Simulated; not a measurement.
# Infrared lines of SiC

Moissanite (SiC), hexagonal, space group P6₃mc (No. 186), with a = 3.075 Å and c = 5.048 Å. The modes were computed with r²SCAN by linear response, at the computed lattice constants. Each line is drawn with a width of 10 cm⁻¹, chosen for the plot; the lines are those of transverse modes, and the longitudinal ones of polar modes lie higher.

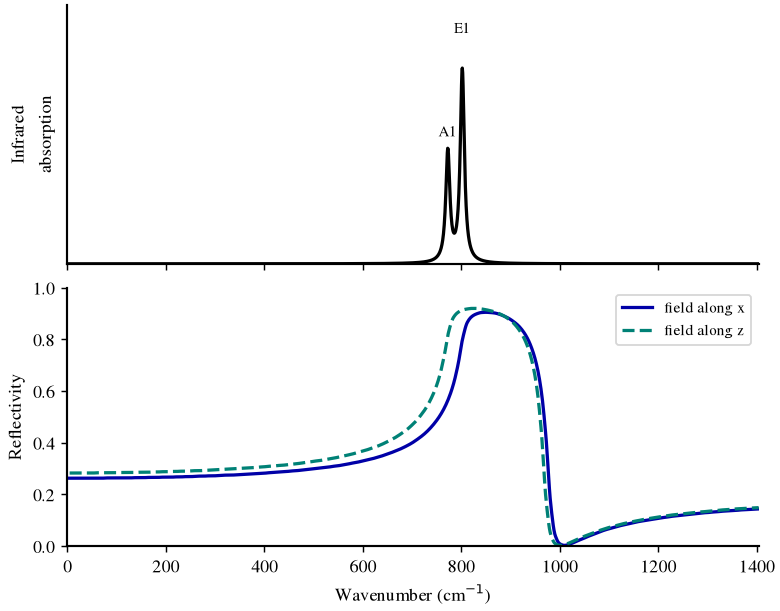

**At which wavenumber is the strongest infrared line?** 802.4 cm⁻¹.

**How many lines does the infrared spectrum show, counting those above 3 % of the strongest?** Two, although there are 9 optical modes at the zone centre.

| frequency (cm⁻¹) | modes | infrared (strongest = 100) |
| --- | --- | --- |
| 270.6 | 2 | 0 |
| 604.7 | 1 | 0 |
| 764.5 | 2 | 0 |
| 773.0 | 1 | 57 |
| 802.4 | 2 | 100 |
| 846.4 | 1 | 0 |

With the field along x more than 80 % of the light is reflected from about 805 to 935 cm⁻¹: the reststrahlen band. The reflectivity treats each mode as an oscillator whose damping is assumed to be 2 % of its frequency.

The run (DFPT phonons, r2SCAN, SiC, 4 atoms, k-mesh 9×9×6, cutoff 500 eV) took 60 s on 4 threads of Arm Neoverse V2, shared host.
